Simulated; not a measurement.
# Neighbours in LaZn, shell by shell

LaZn, cubic, space group Pm3̄m (No. 221), a = 3.691 Å. The picture shows the structure after relaxing cell and atoms with PBEsol.

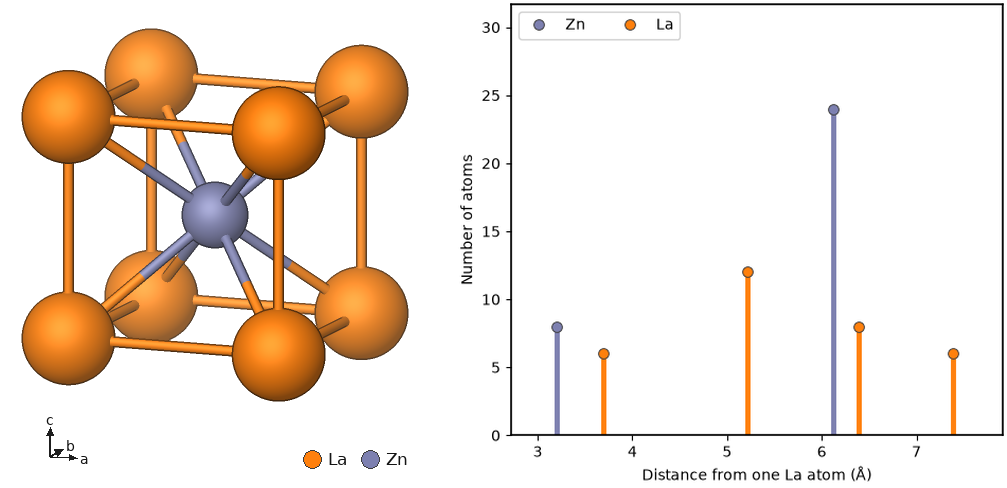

Counting outward from one La, the atoms come in shells: 8 Zn at 3.20 Å, 6 La at 3.69 Å, 12 La at 5.22 Å and 24 Zn at 6.12 Å. A pair distribution function has its peaks at these distances, each broadened by the atoms' motion. The nearest other La atoms lie 3.69 Å away, 1.15 times as far as the first shell.

| distance (Å) | element | atoms |
| --- | --- | --- |
| 3.196 | Zn | 8 |
| 3.691 | La | 6 |
| 5.219 | La | 12 |
| 6.120 | Zn | 24 |
| 6.392 | La | 8 |
| 7.381 | La | 6 |

The structure is taken as given: this run doesn't tell whether it is the form that the compound takes at room conditions.

Run time: 18 s on 4 threads of Arm Neoverse N1, overloaded host (cell relaxation, PBEsol, LaZn, 2 atoms, k-mesh 10×10×10, cutoff 420 eV).
